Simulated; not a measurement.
# Electron bands of CsPbCl₃

CsPbCl₃ in the cubic space group Pm3̄m, a = 5.605 Å. The plot shows bands computed with PBEsol and spin–orbit coupling (a plane-wave cutoff of 420 eV and 6 × 6 × 6 k-points). Dots are the computed points. Zero is the top of the valence band.

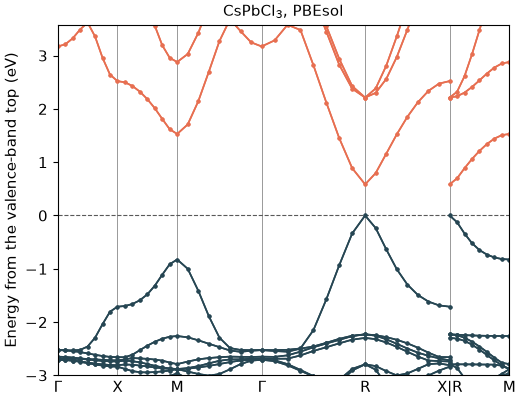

Both band edges lie at R on this path. The smallest gap on the path, 0.58 eV, is a vertical one to within 0.01 eV. PBEsol as a rule gives too small a gap, so the measured one is probably larger.

Measured cost of the runs behind these results (PBEsol, spin-orbit, CsPbCl3, 5 atoms, k-mesh 6×6×6, cutoff 420 eV), all on 4 threads of Arm Neoverse N1, shared host:

| run | dense mesh | wall time |
| --- | --- | --- |
| SCF | – | 22 s |
| SCF, dense-mesh levels and bands, from a saved state | 8×8×8 | 1.9 min |
